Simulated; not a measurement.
# Ba: a listed cell, distorted in several ways

Aim: see how energy, forces, stress and gap of Ba answer to random distortions, further strains and shifts, swapped elements, distortions that keep the symmetry, other functionals. Nothing is relaxed unless a step says so.

Method: DFT PBEsol, scalar-relativistic, plane waves, PAW.

## Step 1: The system as given

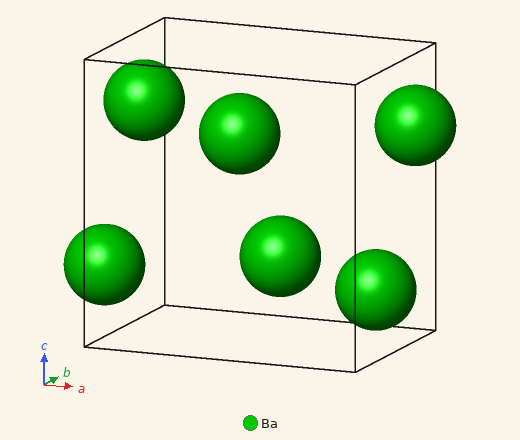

Start, viewed slightly off an axis; barium green. The cell drawn here is the conventional one.

As a file:

```
Ba
1.0
     3.59177   -2.51690    0.00000
     3.59177    2.51690    0.00000
     0.00000    0.00000    7.19005
Ba
2
Cartesian
  3.5918 -1.2422 1.7975
  3.5918 1.2422 5.3925
```

The structure comes from the Materials Project (structure only).

## Step 2: A random distortion, cell strained

What differs from the listed cell: strain xx, yy, zz, yz, xz, xy = -2.9, -2.3, -1.7, +0.5, +0.2, +1.0 %; atoms moved by 0.10 Å root mean square, at most 0.10 Å.

The input, input.yaml:

```yaml
crystal:
  lattice:
    - [3.4624432495, -2.4233242168, -0.0056704899]
    - [3.5127813341, 2.4951596914, 0.0197502429]
    - [0.0140924886, 0.0363097282, 7.0651540952]
  atoms:
    - { symbol: Ba, position: [0.727796875, 0.2458902202, 0.2520138956] }
    - { symbol: Ba, position: [0.272203125, 0.7541097798, 0.7479861044] }
basis:
  ecutwfc: 420
kpoints:
  mp_grid: { grid: [10, 10, 6] }
hamiltonian:
  xc: pbesol
scf:
  occupations: { method: gaussian, width: 0.1 }
output:
  forces: true
  stress: true
  eigenvalues: true
```

Output (excerpt; [...] marks lines left out):

```text
Warning: RAYON_NUM_THREADS=1 ignored (pool sized by the plan → 1); use --threads N
[...]
Pseudopotentials: kind: paw
Pseudopotential: Ba, paw, valence charge 10, recommended cutoff 420 eV (normal), Ba.paw
Functional definition: PBEsol
[...]
Crystal: 2 atoms, lattice volume = 121.178 Å³
Basis set: ecut = 420 eV, 2373 PW (Γ), exchange–correlation on 60×60×96 points (8 copies of the dense FFT grid, shifted against one another)
Bands: 14, of which v1, the nominal top of the filled ones, is band 10 counted from 1 (9 counted from 0)
Symmetry: 2 space group operations
Space group: P-1 (ITA 2), of the structure as read, at distance tolerance 4.9e-5 Å
k-points: 304 of 600
[...]
SCF iter   1: F=—  HF=-11725.211618 eV  |F-HF|=—  |Δ(HF+E_count)|=         —  Δρ=1.72e-3  dr2=3.39e-3  ethr=1.77e-3  ⟨swp⟩=6.2  Hψ=27703  notcnv=0
[...]
SCF iter   6: F=-11725.211745 eV  HF=-11725.211745 eV  |F-HF|=1.44e-9  |Δ(HF+E_count)|=   6.71e-8  Δρ=1.71e-6  dr2=4.78e-9  ethr=4.17e-10  ⟨swp⟩=3.8  Hψ=22341  notcnv=0
[...]
SCF converged after 6 iterations
Free energy (F): -11725.211745 eV
[...]
E sigma→0 (E₀):  -11725.205371 eV
Entropy (-TS):   -0.012747 eV (-6.374 meV/atom)
Fermi energy:    5.996864 eV
[...]
--- Forces (eV/Å), atoms counted from 1 ---
  atom   1  Ba     0.02578506    -0.05218693    -0.03812337
  atom   2  Ba    -0.02578506     0.05218693     0.03812337
[...]
--- Stress (GPa, compression-positive) ---
       -0.213178      -0.194768      -0.017578
       -0.194768      -0.350449      -0.100952
       -0.017578      -0.100952      -0.487136
  P = ⅓ Tr σ = -0.3503 GPa (-3.503 kbar)
--- Band table (eV; the first three rows and the last of 304) ---
  k-point 0: bands = ["-22.7699", "-22.7205", "-8.1939", "-7.8279", "-7.6797", "-7.6737", "-7.6695", "-7.6592", "3.2385", "5.0833", "6.7273", "7.3146", "7.7510", "7.8994"]
[...]
```

It took 27 s on 1 thread of an Arm CPU, shared host; peak memory 0.67 GiB.

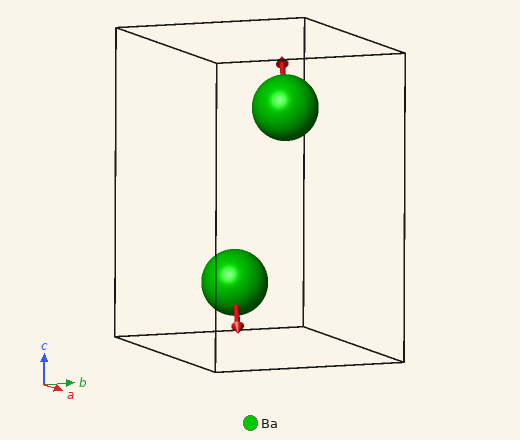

The distorted cell with the forces as red arrows; the longest stands for 0.07 eV/Å.

## Step 3: One element swapped, cell strained: Ba → Be, first probe

What differs from the listed cell: Be takes all sites of Ba, and lengths are scaled by 0.668 as a first guess of the size; strain xx, yy, zz, yz, xz, xy = +4.9, +4.9, +4.9, +0.0, +0.0, +0.0 %.

The input, input.yaml:

```yaml
crystal:
  lattice:
    - [2.5159205564, -1.7630094674, 0.0]
    - [2.5159205564, 1.7630094674, 0.0]
    - [0.0, 0.0, 5.0363925541]
  atoms:
    - { symbol: Be, position: [0.74677397, 0.25322603, 0.25] }
    - { symbol: Be, position: [0.25322603, 0.74677397, 0.75] }
basis:
  ecutwfc: 420
kpoints:
  mp_grid: { grid: [6, 6, 4] }
hamiltonian:
  xc: pbesol
scf:
  occupations: { method: gaussian, width: 0.1 }
output:
  forces: true
  stress: true
  eigenvalues: true
```

Output (excerpt; [...] marks lines left out):

```text
Warning: RAYON_NUM_THREADS=1 ignored (pool sized by the plan → 1); use --threads N
[...]
[... 1 set-up line as earlier in the session ...]
Pseudopotential: Be, paw, valence charge 2, recommended cutoff 420 eV (normal), Be.paw
[... 1 set-up line as earlier in the session ...]
[...]
Crystal: 2 atoms, lattice volume = 44.679 Å³
Basis set: ecut = 420 eV, 865 PW (Γ), exchange–correlation on 48×48×72 points (8 copies of the dense FFT grid, shifted against one another)
Bands: 6, of which v1, the nominal top of the filled ones, is band 2 counted from 1 (1 counted from 0)
Symmetry: 8 space group operations
Space group: Cmcm (ITA 63), of the structure as read, at distance tolerance 3.5e-5 Å
k-points: 39 of 144
[...]
SCF iter   1: F=—  HF=-176.498672 eV  |F-HF|=—  |Δ(HF+E_count)|=         —  Δρ=1.92e-3  dr2=2.06e-3  ethr=1.77e-3  ⟨swp⟩=5.6  Hψ=2068  notcnv=0
[...]
SCF iter   6: F=-176.497981 eV  HF=-176.497981 eV  |F-HF|=3.92e-12  |Δ(HF+E_count)|=  1.94e-10  Δρ=9.44e-8  dr2=2.05e-12  ethr=3.35e-12  ⟨swp⟩=1.1  Hψ=674  notcnv=0
the search or the solves at the SCF's close seem to have found levels that the self-consistency loop had missed (the run counts 1). By its estimate they hold under 1e-12 electrons; where the run keeps them, the occupations were computed again with them
[...]
SCF converged after 6 iterations
Free energy (F): -176.497981 eV
[...]
E sigma→0 (E₀):  -176.493107 eV
Entropy (-TS):   -0.009748 eV (-4.874 meV/atom)
Fermi energy:    1.269236 eV
[...]
--- Forces (eV/Å), atoms counted from 1 ---
  atom   1  Be     0.00000000     0.00516767     0.00000000
  atom   2  Be    -0.00000000    -0.00516767     0.00000000
[...]
--- Stress (GPa, compression-positive) ---
      -20.042155      -0.000000       0.000000
       -0.000000     -19.381283       0.000000
        0.000000       0.000000     -17.599915
  P = ⅓ Tr σ = -19.0078 GPa (-190.078 kbar)
--- Band table (eV; the first three rows and the last of 39) ---
  k-point 0: bands = ["-5.1356", "-0.3604", "0.3058", "6.9840", "8.6392", "9.6268"]
[...]
```

Run time: 0.95 s. Hardware: 1 thread of an Arm CPU, shared host; peak memory 0.27 GiB.

## Step 4: Substitution of an element, cell strained: Ba → Be

Edit input.yaml of step 3 so:

```diff
@@ -11,3 +11,3 @@
 kpoints:
-  mp_grid: { grid: [6, 6, 4] }
+  mp_grid: { grid: [14, 14, 8] }
 hamiltonian:
```

Output (excerpt; [...] marks lines left out):

```text
Warning: RAYON_NUM_THREADS=1 ignored (pool sized by the plan → 1); use --threads N
[...]
[... 3 set-up lines as earlier in the session ...]
[...]
Crystal: 2 atoms, lattice volume = 44.679 Å³
Basis set: ecut = 420 eV, 865 PW (Γ), exchange–correlation on 48×48×72 points (8 copies of the dense FFT grid, shifted against one another)
Bands: 6, of which v1, the nominal top of the filled ones, is band 2 counted from 1 (1 counted from 0)
[... 2 set-up lines as earlier in the session ...]
k-points: 285 of 1568
[...]
SCF iter   1: F=—  HF=-176.535804 eV  |F-HF|=—  |Δ(HF+E_count)|=         —  Δρ=1.83e-3  dr2=1.87e-3  ethr=1.77e-3  ⟨swp⟩=5.6  Hψ=15293  notcnv=0
[...]
SCF iter   6: F=-176.535148 eV  HF=-176.535148 eV  |F-HF|=5.68e-14  |Δ(HF+E_count)|=  1.95e-10  Δρ=2.50e-8  dr2=1.97e-13  ethr=1.00e-12  ⟨swp⟩=1.1  Hψ=5043  notcnv=0
[...]
SCF converged after 6 iterations
Free energy (F): -176.535148 eV
[...]
E sigma→0 (E₀):  -176.532893 eV
Entropy (-TS):   -0.004511 eV (-2.256 meV/atom)
Fermi energy:    1.162634 eV
[...]
--- Forces (eV/Å), atoms counted from 1 ---
  atom   1  Be     0.00000000     0.00520280     0.00000000
  atom   2  Be    -0.00000000    -0.00520280     0.00000000
[...]
--- Stress (GPa, compression-positive) ---
      -18.730228      -0.000000       0.000000
       -0.000000     -19.420551       0.000000
        0.000000       0.000000     -19.256636
  P = ⅓ Tr σ = -19.1358 GPa (-191.358 kbar)
--- Band table (eV; the first three rows and the last of 285) ---
  k-point 0: bands = ["-5.1358", "-0.3594", "0.3046", "6.9839", "8.6365", "9.6283"]
[...]
```

Wall time 3.9 s (1 thread of an Arm CPU, shared host); peak memory 0.36 GiB.

## Step 5: A change within the space group

The change: strain xx, yy, zz, yz, xz, xy = +2.7, +10.0, -0.8, +0.0, +0.0, +0.0 %; atoms moved by 0.03 Å root mean square, at most 0.03 Å.

The input, input.yaml:

```yaml
crystal:
  lattice:
    - [3.6902601657, -2.7684688078, 0.0]
    - [3.6902601657, 2.7684688078, 0.0]
    - [0.0, 0.0, 7.1359041398]
  atoms:
    - { symbol: Ba, position: [0.7527336723, 0.2472663277, 0.25] }
    - { symbol: Ba, position: [0.2472663277, 0.7527336723, 0.75] }
basis:
  ecutwfc: 420
kpoints:
  mp_grid: { grid: [10, 10, 6] }
hamiltonian:
  xc: pbesol
scf:
  occupations: { method: gaussian, width: 0.1 }
output:
  forces: true
  stress: true
  eigenvalues: true
```

Output (excerpt; [...] marks lines left out):

```text
Warning: RAYON_NUM_THREADS=1 ignored (pool sized by the plan → 1); use --threads N
[...]
[... 3 set-up lines as earlier in the session ...]
[...]
Crystal: 2 atoms, lattice volume = 145.806 Å³
Basis set: ecut = 420 eV, 2835 PW (Γ), exchange–correlation on 64×64×96 points (8 copies of the dense FFT grid, shifted against one another)
Bands: 14, of which v1, the nominal top of the filled ones, is band 10 counted from 1 (9 counted from 0)
[... 1 set-up line as earlier in the session ...]
Space group: Cmcm (ITA 63), of the structure as read, at distance tolerance 5.3e-5 Å
k-points: 124 of 600
[...]
SCF iter   1: F=—  HF=-11725.056435 eV  |F-HF|=—  |Δ(HF+E_count)|=         —  Δρ=1.42e-3  dr2=2.21e-3  ethr=1.77e-3  ⟨swp⟩=6.6  Hψ=11688  notcnv=0
[...]
SCF iter   6: F=-11725.057152 eV  HF=-11725.057152 eV  |F-HF|=3.66e-9  |Δ(HF+E_count)|=   1.53e-8  Δρ=2.03e-6  dr2=1.28e-8  ethr=5.00e-10  ⟨swp⟩=5.6  Hψ=8788  notcnv=0
[...]
SCF converged after 6 iterations
Free energy (F): -11725.057152 eV
[...]
E sigma→0 (E₀):  -11725.050831 eV
Entropy (-TS):   -0.012642 eV (-6.321 meV/atom)
Fermi energy:    4.711118 eV
[...]
--- Forces (eV/Å), atoms counted from 1 ---
  atom   1  Ba     0.00000000     0.02082977     0.00000000
  atom   2  Ba    -0.00000000    -0.02082977    -0.00000000
[...]
--- Stress (GPa, compression-positive) ---
       -1.671599       0.000000      -0.000000
        0.000000      -1.572936       0.000000
       -0.000000       0.000000      -1.220941
  P = ⅓ Tr σ = -1.4885 GPa (-14.885 kbar)
--- Band table (eV; the first three rows and the last of 124) ---
  k-point 0: bands = ["-24.4162", "-24.3900", "-9.6949", "-9.5242", "-9.4206", "-9.4094", "-9.4035", "-9.3959", "2.0433", "3.9728", "5.1646", "5.8185", "6.1550", "6.3686"]
[...]
```

It took 13 s on 1 thread of an Arm CPU, shared host; peak memory 0.49 GiB.

## Step 6: Another functional, on a distorted cell: LDA

Against the listed cell: strain xx, yy, zz, yz, xz, xy = -1.2, -0.5, +0.6, +0.0, +0.0, +0.0 %; atoms moved by 0.25 Å root mean square, at most 0.25 Å.

The input, input.yaml:

```yaml
crystal:
  lattice:
    - [3.547343489, -2.5044958921, 0.0]
    - [3.547343489, 2.5044958921, 0.0]
    - [0.0, 0.0, 7.2357019669]
  atoms:
    - { symbol: Ba, position: [0.7964381561, 0.2035618439, 0.25] }
    - { symbol: Ba, position: [0.2035618439, 0.7964381561, 0.75] }
basis:
  ecutwfc: 420
kpoints:
  mp_grid: { grid: [10, 10, 6] }
hamiltonian:
  xc: lda
scf:
  occupations: { method: gaussian, width: 0.1 }
output:
  forces: true
  stress: true
  eigenvalues: true
```

Output (excerpt; [...] marks lines left out):

```text
Warning: RAYON_NUM_THREADS=1 ignored (pool sized by the plan → 1); use --threads N
[...]
[... 2 set-up lines as earlier in the session ...]
Functional definition: SPW92
[...]
Crystal: 2 atoms, lattice volume = 128.568 Å³
Basis set: ecut = 420 eV, 2511 PW (Γ)
Bands: 14, of which v1, the nominal top of the filled ones, is band 10 counted from 1 (9 counted from 0)
[... 1 set-up line as earlier in the session ...]
Space group: Cmcm (ITA 63), of the structure as read, at distance tolerance 5.0e-5 Å
k-points: 124 of 600
[...]
SCF iter   1: F=—  HF=-11558.999834 eV  |F-HF|=—  |Δ(HF+E_count)|=         —  Δρ=3.06e-3  dr2=6.30e-3  ethr=1.77e-3  ⟨swp⟩=6.3  Hψ=11476  notcnv=0
[...]
SCF iter   6: F=-11558.998607 eV  HF=-11558.998607 eV  |F-HF|=1.20e-8  |Δ(HF+E_count)|=   1.03e-7  Δρ=2.88e-6  dr2=2.72e-8  ethr=5.00e-10  ⟨swp⟩=6.6  Hψ=9666  notcnv=0
[...]
SCF converged after 6 iterations
Free energy (F): -11558.998607 eV
[...]
E sigma→0 (E₀):  -11558.992056 eV
Entropy (-TS):   -0.013103 eV (-6.551 meV/atom)
Fermi energy:    5.428437 eV
[...]
--- Forces (eV/Å), atoms counted from 1 ---
  atom   1  Ba     0.00000000     0.27240644     0.00000000
  atom   2  Ba    -0.00000000    -0.27240644     0.00000000
[...]
--- Stress (GPa, compression-positive) ---
       -1.365558       0.000000      -0.000000
        0.000000      -1.532619       0.000000
       -0.000000       0.000000      -1.333593
  P = ⅓ Tr σ = -1.4106 GPa (-14.106 kbar)
--- Band table (eV; the first three rows and the last of 124) ---
  k-point 0: bands = ["-23.5252", "-23.4809", "-8.8838", "-8.5322", "-8.4169", "-8.4114", "-8.4016", "-8.3964", "2.7084", "4.5659", "6.1809", "6.6016", "7.0058", "7.0155"]
[...]
```

Wall time 13 s (1 thread of an Arm CPU, shared host); peak memory 0.45 GiB.

[end of part 1 of 2]
